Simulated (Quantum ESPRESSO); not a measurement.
# CsBr (Pm-3m): from Born charge to LO-TO splitting

How high does the longitudinal optical mode of CsBr (Pm-3m) lie, given the transverse one, the Born charge and ε∞?

Main program and level: Quantum ESPRESSO 7.5; DFT LDA, scalar-relativistic, plane waves, PseudoDojo norm-conserving pseudopotentials.

The database entry behind the starting cell differs from later determinations by our own check (0.1 to 0.3 % short, probably kX units), so it need not match the best structure at ambient conditions.

## 1. Set-up

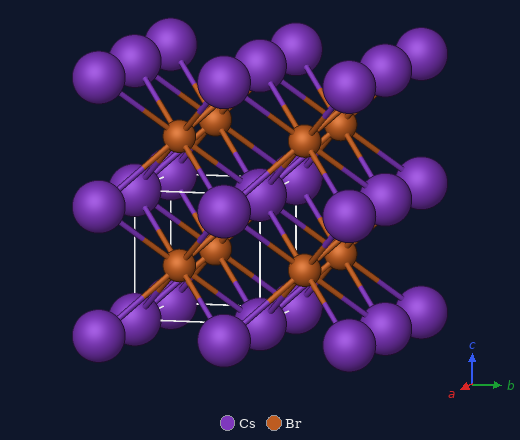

Start, viewed slightly off an axis; caesium purple, bromine orange. 2×2×2 cells are drawn. Some periodic images of atoms are drawn too.

As a file:

```
Cs Br
1.0
     4.13762    0.00000    0.00000
     0.00000    4.13762    0.00000
     0.00000    0.00000    4.13762
Cs Br
1 1
Direct
  0.00000 0.00000 0.00000
  0.50000 0.50000 0.50000
```

This is the cell after its relaxation at this level of theory, not the database cell from which that began.

## 2. What the response run gave

A linear-response run on the relaxed cell, with the response to an electric field; only its zone-centre results are used. Cutoff 48 Ry, k mesh 6×6×6.

Log:

```text
[banners, grids, parts of the stress and lines that vanish by symmetry left out]
Program PHONON v.7.5
     Reading xml data from directory:

[...]
Exchange-correlation= PW
                           (   1   4   0   0   0   0   0)
[...]
kinetic-energy cut-off    =      48.0000  Ry
     charge density cut-off    =     192.0000  Ry
     convergence threshold     =      1.0E-18
[...]
Exchange-correlation= PW
                           (   1   4   0   0   0   0   0)
[...]
q = (   0.0000000   0.0000000   0.0000000 )
     49 Sym.Ops. (with q -> -q+G )
     G cutoff =  297.3317  (  21559 G-vectors)     FFT grid: ( 36, 36, 36)
     number of k points=    20
[...]
Mode symmetry, O_h (m-3m)  point group:
[...]
Dielectric constant
[...]
End of electric fields calculation
          Dielectric constant in cartesian axis
          (       3.392103401       0.000000000       0.000000000 )
          (       0.000000000       3.392103401       0.000000000 )
          (       0.000000000       0.000000000       3.392103401 )
          Effective charges (d Force / dE) in cartesian axis without acoustic sum rule applied (asr)
           atom    1  Cs    Mean Z*:        1.33025
      Ex  (        1.33025        0.00000        0.00000 )
      Ey  (        0.00000        1.33025        0.00000 )
      Ez  (        0.00000        0.00000        1.33025 )
           atom    2  Br    Mean Z*:       -1.33474
      Ex  (       -1.33474        0.00000        0.00000 )
      Ey  (        0.00000       -1.33474        0.00000 )
      Ez  (        0.00000        0.00000       -1.33474 )
          Effective charges Sum: Mean:       -0.00449
[...]
Effective charges (d Force / dE) in cartesian axis with asr applied:
           atom    1  Cs    Mean Z*:        1.33250
[...]
atom    2  Br    Mean Z*:       -1.33250
[...]
Representation #   1 modes #   1   2   3
[...]
End of self-consistent calculation
     Convergence has been achieved
     Representation #   2 modes #   4   5   6
[...]
End of self-consistent calculation
     Convergence has been achieved
[...]
Dielectric constant in cartesian axis
          (       3.392103401       0.000000000       0.000000000 )
          (       0.000000000       3.392103401       0.000000000 )
          (       0.000000000       0.000000000       3.392103401 )
          Effective charges (d Force / dE) in cartesian axis without acoustic sum rule applied (asr)
           atom    1  Cs    Mean Z*:        1.33025
      Ex  (        1.33025        0.00000        0.00000 )
      Ey  (        0.00000        1.33025        0.00000 )
      Ez  (        0.00000        0.00000        1.33025 )
           atom    2  Br    Mean Z*:       -1.33474
      Ex  (       -1.33474        0.00000        0.00000 )
      Ey  (        0.00000       -1.33474        0.00000 )
      Ez  (        0.00000        0.00000       -1.33474 )
          Effective charges Sum: Mean:       -0.00449
[...]
Effective charges (d Force / dE) in cartesian axis with asr applied:
           atom    1  Cs    Mean Z*:        1.33250
[...]
atom    2  Br    Mean Z*:       -1.33250
[...]
q = (    0.000000000   0.000000000   0.000000000 )
[...]
freq (    1) =       0.013848 [THz] =       0.461910 [cm-1]
     freq (    2) =       0.013848 [THz] =       0.461910 [cm-1]
     freq (    3) =       0.013848 [THz] =       0.461910 [cm-1]
     freq (    4) =       2.449654 [THz] =      81.711669 [cm-1]
     freq (    5) =       2.449654 [THz] =      81.711669 [cm-1]
     freq (    6) =       2.449654 [THz] =      81.711669 [cm-1]
[...]
Mode symmetry, O_h (m-3m)  point group:
     freq (   1-   3) =          0.5  [cm-1]   --> T_1u G_15  G_4- I
     freq (   4-   6) =         81.7  [cm-1]   --> T_1u G_15  G_4- I

   JOB DONE.
```

```csv
quantity,value
cell volume Ω (Å³),70.836
mass of Cs (u),132.905
mass of Br (u),79.904
"Born charge of Cs, raw (e)",1.330
"Born charge of Br, raw (e)",-1.335
ε∞,3.392
ω(TO) after the sum rule (cm⁻¹),81.7
```

## 3. The calculation

The charges must sum to zero over the cell; taking off their mean, -0.002 e, leaves Z* = 1.332 e on Cs. In the polar mode Cs moves against Br, so the reduced mass is μ = 132.91 × 79.90 / 212.81 = 49.902 u.

A longitudinal wave builds up a field that adds to the restoring force: ω(LO)² = ω(TO)² + 4π Z*² / (μ Ω ε∞), in Hartree atomic units. With μ = 90966 electron masses and Ω = 478.02 bohr³ the second term is 1.5126e-07 Ha², or 7286 cm⁻² (1 Ha = 219474.6 cm⁻¹).

So ω(LO) = √(6677 + 7286) = 118.2 cm⁻¹, and by the Lyddane-Sachs-Teller relation ε₀ = ε∞ (ω(LO)/ω(TO))² = 7.09.

## 4. Check against the program

The analysis program adds the same non-analytic term to the full matrix, here for q along (1 0 0).

Log:

```text
[banner, memory and clock lines left out]
Program DYNMAT v.7.5

     Reading Dynamical Matrix from file g.dyn
     ...Force constants read
     ...epsilon and Z* read

     Polarizability (A^3 units)
     multiply by 0.556369 for Clausius-Mossotti correction
        13.484134    0.000000    0.000000
         0.000000   13.484134    0.000000
         0.000000    0.000000   13.484134

     IR activities are in (D/A)^2/amu units

# mode   [cm-1]    [THz]      IR
    1     -0.00   -0.0000    0.0000
    2     -0.00   -0.0000    0.0000
    3     -0.00   -0.0000    0.0000
    4     81.71    2.4496    0.8209
    5     81.71    2.4496    0.8209
    6    118.17    3.5425    0.8209
```

ε₀ comes from the program's run without a direction of q.

| quantity | by hand | program |
| --- | --- | --- |
| ω(LO) (cm⁻¹) | 118.2 | 118.2 |
| ε₀ | 7.09 | 7.09 |

## 5. Results

```json
{
 "TO mode": "81.71 cm⁻¹",
 "LO mode": "118.2 cm⁻¹",
 "static dielectric constant": "7.094"
}
```

The LO mode of CsBr (Pm-3m) lies at 118 cm⁻¹, 36 cm⁻¹ above the TO mode; the formula meets the program within 0.1 cm⁻¹, as it must for a cubic crystal with one polar mode. ω(LO)² − ω(TO)² goes with Z*²/ε∞: an error of 5 % in ε∞ would move the LO mode by 1.5 cm⁻¹, and semilocal functionals tend to overestimate ε∞. These are harmonic values at zero temperature, at the volume of this functional, for the structure held cubic; stability elsewhere in the zone is no part of this calculation.

Wall times in the study that this comes from, which may hold more runs than are used here (LDA, CsBr, 2 atoms, k-mesh 6×6×6, cutoff 48 Ry), on shared hosts:

| program | run | hardware | runs | wall time |
| --- | --- | --- | --- | --- |
| Quantum ESPRESSO's pw.x | SCF | 4 MPI ranks of Intel Xeon at 2.70GHz | 1 | 7.1 s |
| Quantum ESPRESSO's ph.x | phonons by linear response | 4 MPI ranks of Intel Xeon at 2.70GHz | 1 | 73 s |
| Quantum ESPRESSO's dynmat.x | zone-centre modes, IR and Raman | 1 thread of Intel Xeon at 2.70GHz | 2 | 0.74 s each |

Each time is that of one step. Some steps read the files of earlier runs, which need not all be listed here.

[Host names and launcher messages were left out of these logs when they were recorded.]

[Logs are printed without paths, hosts, clocks, repeated set-up lines and the standing remarks that a program may print on its own settings, such as how far it seeks lower states.]

[Hosts, paths, dates, database ids (printed as entryN), source tags and the programs' standing remarks are cut or masked in the printed files.]
